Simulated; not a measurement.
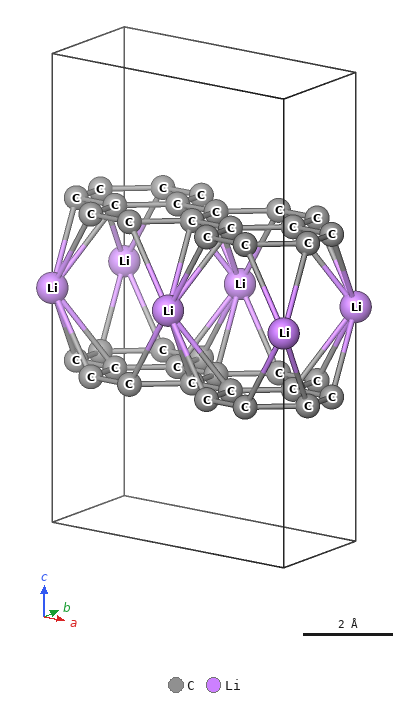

Fig. 1: The input geometry (ball-and-stick view of the 2 × 1 repeat of the cell, with the vacuum cut short, seen slightly off an axis).

LiC12: geometry relaxation (part 1 of 2)

- system: LiC12 (slab, 13 atoms in the cell)
- method: DFT PBE+D3(BJ), scalar-relativistic, plane waves, PAW, no spin polarisation

The structure derives from a Materials Project entry. It belongs to a series of runs on one base structure; here: sheet relaxed with its cell in the plane.

Input file
```yaml
crystal:
  lattice:
    - [4.27913611, 0.0, 0.0]
    - [-2.13956806, 3.70584058, 0.0]
    - [0.0, 0.0, 23.7168475467]
  atoms:
    - { symbol: C, position: [0.33318053, 0.0, 0.4216411975] }
    - { symbol: C, position: [0.0, 0.33318053, 0.4216411975] }
    - { symbol: C, position: [0.66681947, 0.66681947, 0.4216411975] }
    - { symbol: C, position: [0.66681947, 0.0, 0.4216411975] }
    - { symbol: C, position: [0.0, 0.66681947, 0.4216411975] }
    - { symbol: C, position: [0.33318053, 0.33318053, 0.4216411975] }
    - { symbol: Li, position: [0.0, 0.0, 0.5] }
    - { symbol: C, position: [0.66681947, 0.0, 0.5783588025] }
    - { symbol: C, position: [0.0, 0.66681947, 0.5783588025] }
    - { symbol: C, position: [0.33318053, 0.33318053, 0.5783588025] }
    - { symbol: C, position: [0.33318053, 0.0, 0.5783588025] }
    - { symbol: C, position: [0.0, 0.33318053, 0.5783588025] }
    - { symbol: C, position: [0.66681947, 0.66681947, 0.5783588025] }
basis:
  ecutwfc: 420.0
  fft_grid_basis: typed
kpoints:
  mp_grid: { grid: [9, 9, 1] }
hamiltonian:
  xc: pbe
  dispersion: d3bj
  pseudopotentials: { kind: paw }
scf:
  occupations: { method: gaussian, width: 0.05 }
output:
  forces: true
  eigenvalues: true
  stress: true
efield:
  axis: 3
  dipole_correction: true
  ramp_width: 0.04
relax:
  adjacent_minimum: "off"
  f_tol: 0.02
  max_steps: 60
  cell: { fix: [c, alpha, beta], stress_tol: 0.05 }
```

Machine: 2 threads of Arm Neoverse N1, 98 GiB of memory available, shared host.

Launched with:
```bash
dft run input.yaml --threads 2 --pin off --max-ram 4423MiB --backend cpu --events-out ev --progress --plain --runs-dir out
```

Output
```
Engine: dft, aarch64-unknown-linux-gnu
Pseudopotentials: kind: paw
Pseudopotential: C, paw, valence charge 4, recommended cutoff 420 eV (normal), C.paw
Pseudopotential: Li, paw, valence charge 3, recommended cutoff 420 eV (normal), Li.paw
Functional definition: PBE
  parameter kappa = 0.804
  parameter beta = 0.06672455060314922
  exchange = pbe_x(kappa = kappa, mu = beta*pi^2/3)
  correlation = pbe_c(beta = beta)
Crystal: 13 atoms, lattice volume = 376.097 Å³
Basis set: ecut = 420 eV, 7333 PW (Γ), exchange–correlation on 60×60×320 points (8 copies of the dense FFT grid, shifted against one another)
Bands: 39, of which v1, the nominal top of the filled ones, is band 26 counted from 1 (25 counted from 0)
Symmetry: 12 space group operations
k-points: 12 of 81
Non-local potential: C, projectors of the file, l = 0: 2, l = 1: 2, l = 2: 1
Non-local potential: Li, projectors of the file, l = 0: 3, l = 1: 2, l = 2: 1
PAW form: soft (Blöchl's): semilocal exchange-correlation on the pseudo side does not see the compensation charge
PAW one-centre angular grid: C, 110 points (default); XC on 64 Gauss nodes
PAW one-centre angular grid: Li, 110 points (default); XC on 64 Gauss nodes
Initial density: superposition of atomic densities (neutral atoms: chi_scale 0, normalization atom), corrected by the library's trained network
Initial wavefunctions: pseudopotential atomic-orbital guess
Functional: x = pbe(κ = 0.804, μ = 0.2195149727645171), c = pbe(β = 0.06672455060314922)
SCF iter   1: F=—  HF=-3217.420129 eV  |F-HF|=—  |Δ(HF+E_count)|=         —  Δρ=2.33e-3  dr2=4.70e-2  ethr=1.77e-3  p=0.000 e·Å  D=1.70e-14 V/Å  ΔV_dip=-0.00 eV  dr2_dipole=8.33e-8  V_vac-E_F(+/−)=3.22/3.22 eV  ⟨swp⟩=13.3  Hψ=3293  notcnv=0  defer=31
efield: sawtooth ramp at fractional position 0.9800 (placed from the atoms, in the widest stretch of the axis that holds none; the zero of the levels goes with the place), width 0.0400; the density the first Hamiltonian is built on has a dipole p = 0.000 e·Å; the dipole correction subtracts the counter field D = 1.70e-14 V/Å, which shifts the + side's vacuum level by -0.00 eV against the − side's; the planar-averaged density in the ramp window peaks in size at 2.2e-6 e/Å³
preconditioner: auto → LDOS  [metal: Δε(μ)=0.016 eV  Ē_g=14.694 eV  σ=0.050 eV  W_gap=0.18  n_scr=56 (ndim 8)  ℏωp=13.4 eV  f_vac=0.685  D(μ)=5.10/eV (n_scr^D=10)  β→1.0]
SCF iter   2: F=—  HF=-3217.412161 eV  |F-HF|=—  |Δ(HF+E_count)|=   7.97e-3  Δρ=9.97e-4  dr2=4.14e-3  ethr=9.22e-5  p=-0.000 e·Å  D=-1.09e-5 V/Å  ΔV_dip=0.00 eV  dr2_dipole=1.72e-8  V_vac-E_F(+/−)=3.27/3.27 eV  ⟨swp⟩=3.5  Hψ=909  notcnv=0  defer=79
SCF iter   3: F=—  HF=-3217.413062 eV  |F-HF|=—  |Δ(HF+E_count)|=   9.01e-4  Δρ=3.92e-4  dr2=1.84e-3  ethr=8.11e-6  p=-0.000 e·Å  D=-5.33e-6 V/Å  ΔV_dip=0.00 eV  dr2_dipole=2.74e-9  V_vac-E_F(+/−)=3.28/3.28 eV  ⟨swp⟩=2.1  Hψ=716  notcnv=0  defer=79
SCF iter   4: F=—  HF=-3217.412897 eV  |F-HF|=—  |Δ(HF+E_count)|=   1.65e-4  Δρ=1.07e-4  dr2=6.43e-5  ethr=3.61e-6  p=-0.000 e·Å  D=-6.45e-8 V/Å  ΔV_dip=0.00 eV  dr2_dipole=4.09e-13  V_vac-E_F(+/−)=3.29/3.29 eV  ⟨swp⟩=2.6  Hψ=686  notcnv=0  defer=79
SCF iter   5: F=—  HF=-3217.412427 eV  |F-HF|=—  |Δ(HF+E_count)|=   4.69e-4  Δρ=2.35e-5  dr2=1.41e-6  ethr=1.26e-7  p=0.000 e·Å  D=1.72e-8 V/Å  ΔV_dip=-0.00 eV  dr2_dipole=1.30e-11  V_vac-E_F(+/−)=3.29/3.29 eV  ⟨swp⟩=2.7  Hψ=894  notcnv=0  defer=79
SCF iter   6: F=—  HF=-3217.412431 eV  |F-HF|=—  |Δ(HF+E_count)|=   3.80e-6  Δρ=5.31e-6  dr2=1.98e-7  ethr=2.76e-9  p=-0.000 e·Å  D=-1.75e-7 V/Å  ΔV_dip=0.00 eV  dr2_dipole=2.05e-11  V_vac-E_F(+/−)=3.29/3.29 eV  ⟨swp⟩=2.3  Hψ=792  notcnv=0  defer=79
iter 7 did not close the SCF: its close was put off until two iterations running show no level that it waits for move by more than its bar (scf_convergence_deferred on its scf_iter line)
SCF iter   7: F=-3217.412432 eV  HF=-3217.412432 eV  |F-HF|=1.31e-7  |Δ(HF+E_count)|=   5.34e-7  Δρ=1.18e-6  dr2=6.64e-9  ethr=1.96e-10  p=-0.000 e·Å  D=-1.12e-7 V/Å  ΔV_dip=0.00 eV  dr2_dipole=6.02e-12  V_vac-E_F(+/−)=3.29/3.29 eV  ⟨swp⟩=26.5  Hψ=3519  notcnv=0
iter 8 did not close the SCF: its close was put off until two iterations running show no level that it waits for move by more than its bar (scf_convergence_deferred on its scf_iter line)
SCF iter   8: F=-3217.412432 eV  HF=-3217.412432 eV  |F-HF|=2.71e-9  |Δ(HF+E_count)|=   1.29e-7  Δρ=1.93e-7  dr2=1.86e-10  ethr=1.30e-11  p=-0.000 e·Å  D=-4.89e-8 V/Å  ΔV_dip=0.00 eV  dr2_dipole=1.19e-12  V_vac-E_F(+/−)=3.29/3.29 eV  ⟨swp⟩=8.7  Hψ=1922  notcnv=0
SCF iter   9: F=-3217.412432 eV  HF=-3217.412432 eV  |F-HF|=1.68e-11  |Δ(HF+E_count)|=   2.76e-9  Δρ=3.34e-8  dr2=5.47e-12  ethr=1.00e-12  p=-0.000 e·Å  D=-2.06e-8 V/Å  ΔV_dip=0.00 eV  dr2_dipole=2.42e-13  V_vac-E_F(+/−)=3.29/3.29 eV  ⟨swp⟩=3.1  Hψ=1320  notcnv=0
SCF 1 converged in 9 iterations: F = -3217.412432 eV  dr2 = 5.47e-12
  greatest PAW one-centre occupation: 1.000 electrons in one spin orbital (limit 2), on the Li atom at site 6 (counted from 0), in its partial waves of l = 0
relax step   1: F+E_penalty+E_count = -3217.41243187 eV  Δ(F+E_penalty+E_count) = +0.000e0 eV  max|allowed force component| = 2.786e-2 eV/Å  Δτ_max = 0.0000 Å  P = +0.585 GPa  Ω = 376.097 Å³  fix = [c, alpha, beta]  reactions: c -0.076 GPa  (9 SCF iters, dr2 threshold 1.00e-7 eV, accepted)
Crystal: 13 atoms, lattice volume = 377.436 Å³
Basis set: ecut = 420 eV, 7345 PW (Γ), exchange–correlation on 60×60×320 points (8 copies of the dense FFT grid, shifted against one another)
Initial density: handed on by an earlier stage of this run
Initial wavefunctions: those handed on with the density
iter 1 solved again at ethr=1.25e-5 eV; its pass at ethr=3.10e-3 eV (dr2=6.37e-3 eV) is discarded
SCF iter   1: F=—  HF=-3217.418960 eV  |F-HF|=—  |Δ(HF+E_count)|=         —  Δρ=1.23e-3  dr2=6.46e-3  ethr=1.25e-5  p=-0.000 e·Å  D=-2.06e-8 V/Å  ΔV_dip=0.00 eV  dr2_dipole=3.90e-14  V_vac-E_F(+/−)=3.27/3.27 eV  ⟨swp⟩=2.0  Hψ=2134  notcnv=0
efield: sawtooth ramp at fractional position 0.9800 (handed on by an earlier solve), width 0.0400; the density the first Hamiltonian is built on has a dipole p = -0.000 e·Å; the dipole correction subtracts the counter field D = -2.06e-8 V/Å, which shifts the + side's vacuum level by +0.00 eV against the − side's; the planar-averaged density in the ramp window peaks in size at 3.9e-7 e/Å³
preconditioner: auto → LDOS  [metal: Δε(μ)=0.034 eV  Ē_g=14.640 eV  σ=0.050 eV  W_gap=0.37  n_scr=56 (ndim 8)  ℏωp=13.4 eV  f_vac=0.685  D(μ)=4.56/eV (n_scr^D=10)  β→1.0]
SCF iter   2: F=—  HF=-3217.416879 eV  |F-HF|=—  |Δ(HF+E_count)|=   2.08e-3  Δρ=4.36e-4  dr2=6.27e-4  ethr=1.25e-5  p=0.000 e·Å  D=4.36e-8 V/Å  ΔV_dip=-0.00 eV  dr2_dipole=1.02e-13  V_vac-E_F(+/−)=3.30/3.30 eV  ⟨swp⟩=3.0  Hψ=915  notcnv=0  defer=1
SCF iter   3: F=—  HF=-3217.416435 eV  |F-HF|=—  |Δ(HF+E_count)|=   4.44e-4  Δρ=1.03e-4  dr2=6.71e-5  ethr=1.23e-6  p=0.000 e·Å  D=5.59e-9 V/Å  ΔV_dip=-0.00 eV  dr2_dipole=8.89e-15  V_vac-E_F(+/−)=3.30/3.30 eV  ⟨swp⟩=2.2  Hψ=774  notcnv=0  defer=1
SCF iter   4: F=—  HF=-3217.416463 eV  |F-HF|=—  |Δ(HF+E_count)|=   2.82e-5  Δρ=3.12e-5  dr2=7.60e-6  ethr=1.32e-7  p=-0.000 e·Å  D=-1.81e-8 V/Å  ΔV_dip=0.00 eV  dr2_dipole=1.88e-15  V_vac-E_F(+/−)=3.31/3.31 eV  ⟨swp⟩=2.0  Hψ=741  notcnv=0  defer=7
iter 5 did not close the SCF: its close was put off until two iterations running show no level that it waits for move by more than its bar (scf_convergence_deferred on its scf_iter line)
SCF iter   5: F=-3217.416465 eV  HF=-3217.416465 eV  |F-HF|=4.65e-7  |Δ(HF+E_count)|=   1.83e-6  Δρ=5.48e-6  dr2=3.09e-7  ethr=2.55e-9  p=-0.000 e·Å  D=-1.78e-8 V/Å  ΔV_dip=0.00 eV  dr2_dipole=2.46e-13  V_vac-E_F(+/−)=3.31/3.31 eV  ⟨swp⟩=15.4  Hψ=3019  notcnv=0
iter 6 did not close the SCF: its close was put off until two iterations running show no level that it waits for move by more than its bar (scf_convergence_deferred on its scf_iter line)
SCF iter   6: F=-3217.416466 eV  HF=-3217.416466 eV  |F-HF|=4.15e-8  |Δ(HF+E_count)|=   5.75e-7  Δρ=1.23e-6  dr2=1.80e-8  ethr=6.05e-10  p=-0.000 e·Å  D=-4.32e-9 V/Å  ΔV_dip=0.00 eV  dr2_dipole=1.35e-14  V_vac-E_F(+/−)=3.31/3.31 eV  ⟨swp⟩=5.9  Hψ=1972  notcnv=0
SCF iter   7: F=-3217.416466 eV  HF=-3217.416466 eV  |F-HF|=1.63e-8  |Δ(HF+E_count)|=   3.38e-8  Δρ=5.46e-7  dr2=1.73e-9  ethr=3.54e-11  p=-0.000 e·Å  D=-3.38e-9 V/Å  ΔV_dip=0.00 eV  dr2_dipole=7.56e-15  V_vac-E_F(+/−)=3.31/3.31 eV  ⟨swp⟩=3.6  Hψ=1533  notcnv=0
SCF 2 converged in 7 iterations: F = -3217.416466 eV  dr2 = 1.73e-9
relax step   2: F+E_penalty+E_count = -3217.41646564 eV  Δ(F+E_penalty+E_count) = -4.034e-3 eV  max|allowed force component| = 1.242e-2 eV/Å  Δτ_max = 0.0057 Å  P = +0.177 GPa  Ω = 377.436 Å³  energy of the carried Pulay correction = -1.292e-3 eV  fix = [c, alpha, beta]  reactions: c -0.046 GPa  (7 SCF iters, dr2 threshold 1.30e-6 eV, accepted)
Crystal: 13 atoms, lattice volume = 378.058 Å³
iter 1 solved again at ethr=3.29e-6 eV; its pass at ethr=3.10e-3 eV (dr2=1.68e-3 eV) is discarded
SCF iter   1: F=—  HF=-3217.417468 eV  |F-HF|=—  |Δ(HF+E_count)|=         —  Δρ=6.36e-4  dr2=1.71e-3  ethr=3.29e-6  p=-0.000 e·Å  D=-3.38e-9 V/Å  ΔV_dip=0.00 eV  dr2_dipole=8.80e-13  V_vac-E_F(+/−)=3.30/3.30 eV  ⟨swp⟩=2.2  Hψ=2108  notcnv=0
efield: sawtooth ramp at fractional position 0.9800 (handed on by an earlier solve), width 0.0400; the density the first Hamiltonian is built on has a dipole p = -0.000 e·Å; the dipole correction subtracts the counter field D = -3.38e-9 V/Å, which shifts the + side's vacuum level by +0.00 eV against the − side's; the planar-averaged density in the ramp window peaks in size at 3.9e-7 e/Å³
preconditioner: auto → LDOS  [metal: Δε(μ)=0.038 eV  Ē_g=14.641 eV  σ=0.050 eV  W_gap=0.41  n_scr=56 (ndim 8)  ℏωp=13.4 eV  f_vac=0.685  D(μ)=4.47/eV (n_scr^D=10)  β→1.0]
SCF iter   2: F=—  HF=-3217.416916 eV  |F-HF|=—  |Δ(HF+E_count)|=   5.52e-4  Δρ=2.28e-4  dr2=1.80e-4  ethr=3.29e-6  p=-0.000 e·Å  D=-1.13e-7 V/Å  ΔV_dip=0.00 eV  dr2_dipole=1.78e-13  V_vac-E_F(+/−)=3.31/3.31 eV  ⟨swp⟩=2.6  Hψ=832  notcnv=0
SCF iter   3: F=—  HF=-3217.416467 eV  |F-HF|=—  |Δ(HF+E_count)|=   4.49e-4  Δρ=5.05e-5  dr2=1.59e-5  ethr=3.53e-7  p=-0.000 e·Å  D=-4.28e-8 V/Å  ΔV_dip=0.00 eV  dr2_dipole=5.86e-14  V_vac-E_F(+/−)=3.32/3.32 eV  ⟨swp⟩=2.2  Hψ=819  notcnv=0
SCF iter   4: F=—  HF=-3217.416478 eV  |F-HF|=—  |Δ(HF+E_count)|=   1.17e-5  Δρ=1.46e-5  dr2=1.72e-6  ethr=3.11e-8  p=-0.000 e·Å  D=-2.28e-8 V/Å  ΔV_dip=0.00 eV  dr2_dipole=1.48e-13  V_vac-E_F(+/−)=3.32/3.32 eV  ⟨swp⟩=2.3  Hψ=779  notcnv=0
iter 5 did not close the SCF: its close was put off until two iterations running show no level that it waits for move by more than its bar (scf_convergence_deferred on its scf_iter line)
SCF iter   5: F=-3217.416479 eV  HF=-3217.416479 eV  |F-HF|=2.57e-7  |Δ(HF+E_count)|=   8.01e-7  Δρ=2.79e-6  dr2=6.71e-8  ethr=4.08e-10  p=0.000 e·Å  D=1.47e-8 V/Å  ΔV_dip=-0.00 eV  dr2_dipole=2.40e-14  V_vac-E_F(+/−)=3.32/3.32 eV  ⟨swp⟩=14.1  Hψ=2873  notcnv=0
iter 6 did not close the SCF: its close was put off until two iterations running show no level that it waits for move by more than its bar (scf_convergence_deferred on its scf_iter line)
SCF iter   6: F=-3217.416479 eV  HF=-3217.416479 eV  |F-HF|=1.44e-8  |Δ(HF+E_count)|=   2.73e-7  Δρ=7.90e-7  dr2=5.79e-9  ethr=1.31e-10  p=-0.000 e·Å  D=-9.49e-9 V/Å  ΔV_dip=0.00 eV  dr2_dipole=5.48e-14  V_vac-E_F(+/−)=3.32/3.32 eV  ⟨swp⟩=5.8  Hψ=1997  notcnv=0
SCF iter   7: F=-3217.416479 eV  HF=-3217.416479 eV  |F-HF|=4.17e-9  |Δ(HF+E_count)|=   1.29e-8  Δρ=2.42e-7  dr2=3.93e-10  ethr=1.13e-11  p=-0.000 e·Å  D=-2.34e-9 V/Å  ΔV_dip=0.00 eV  dr2_dipole=6.38e-15  V_vac-E_F(+/−)=3.32/3.32 eV  ⟨swp⟩=3.2  Hψ=1463  notcnv=0
SCF 3 converged in 7 iterations: F = -3217.416479 eV  dr2 = 3.93e-10
relax step   3: F+E_penalty+E_count = -3217.41647940 eV  Δ(F+E_penalty+E_count) = -1.376e-5 eV  max|allowed force component| = 1.452e-3 eV/Å  Δτ_max = 0.0031 Å  P = -0.009 GPa  Ω = 378.058 Å³  energy of the carried Pulay correction = -1.891e-3 eV  fix = [c, alpha, beta]  reactions: c -0.030 GPa  (7 SCF iters, dr2 threshold 2.08e-7 eV, accepted)
Initial wavefunctions: pseudopotential atomic-orbital guess (no wavefunctions were taken with the density)
iter 1 solved again at ethr=7.82e-8 eV; its pass at ethr=3.10e-3 eV (dr2=3.99e-5 eV) is discarded
SCF iter   1: F=—  HF=-3217.418572 eV  |F-HF|=—  |Δ(HF+E_count)|=         —  Δρ=1.77e-5  dr2=1.38e-7  ethr=7.82e-8  p=-0.000 e·Å  D=-2.34e-9 V/Å  ΔV_dip=0.00 eV  dr2_dipole=7.92e-13  V_vac-E_F(+/−)=3.32/3.32 eV  ⟨swp⟩=8.1  Hψ=5513  notcnv=0  defer=2
efield: sawtooth ramp at fractional position 0.9800 (handed on by an earlier solve), width 0.0400; the density the first Hamiltonian is built on has a dipole p = -0.000 e·Å; the dipole correction subtracts the counter field D = -2.34e-9 V/Å, which shifts the + side's vacuum level by +0.00 eV against the − side's; the planar-averaged density in the ramp window peaks in size at 3.9e-7 e/Å³
preconditioner: auto → LDOS  [metal: Δε(μ)=0.039 eV  Ē_g=14.627 eV  σ=0.050 eV  W_gap=0.42  n_scr=56 (ndim 8)  ℏωp=13.4 eV  f_vac=0.685  D(μ)=4.52/eV (n_scr^D=10)  β→1.0]
SCF iter   2: F=—  HF=-3217.418218 eV  |F-HF|=—  |Δ(HF+E_count)|=   3.54e-4  Δρ=1.22e-6  dr2=2.07e-9  ethr=2.70e-10  p=-0.000 e·Å  D=-4.90e-9 V/Å  ΔV_dip=0.00 eV  dr2_dipole=3.92e-14  V_vac-E_F(+/−)=3.32/3.32 eV  ⟨swp⟩=3.4  Hψ=1261  notcnv=0  defer=6
SCF iter   3: F=-3217.418218 eV  HF=-3217.418218 eV  |F-HF|=3.72e-9  |Δ(HF+E_count)|=   8.58e-8  Δρ=1.69e-7  dr2=6.33e-11  ethr=1.00e-12  p=-0.000 e·Å  D=-1.05e-8 V/Å  ΔV_dip=0.00 eV  dr2_dipole=1.69e-13  V_vac-E_F(+/−)=3.32/3.32 eV  ⟨swp⟩=21.5  Hψ=3286  notcnv=0
SCF 4 converged in 3 iterations: F = -3217.418218 eV  dr2 = 6.33e-11
relax step   4: F+E_penalty+E_count = -3217.41821824 eV  Δ(F+E_penalty+E_count) = -1.739e-3 eV  max|allowed force component| = 1.446e-3 eV/Å  Δτ_max = 0.0000 Å  P = -0.002 GPa  Ω = 378.058 Å³  fix = [c, alpha, beta]  reactions: c -0.004 GPa  stress off target by 8.55e-4 GPa on what of the cell is left free  SCF on the basis re-selected at this cell (its energy is not comparable with the rows above)  (3 SCF iters)
```

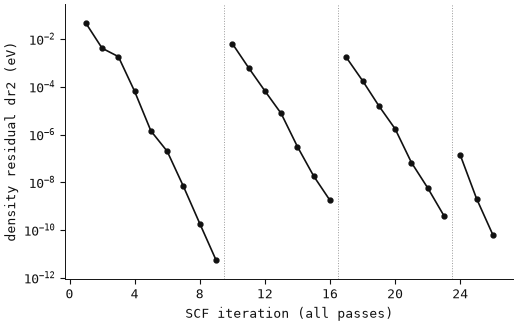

Fig. 2: Convergence of the self-consistent field: density residual dr2 against the SCF iteration. The dotted lines part the SCF passes of the relaxation: geometry steps, rejected trials and re-solves on a re-selected basis. The passes take 9, 7, 7 and 3 iterations.

The run behind this (13 atoms in its input) took 74 s of wall time on 2 threads of Arm Neoverse N1. The machine was shared, so the time is rough. The program was a development build.
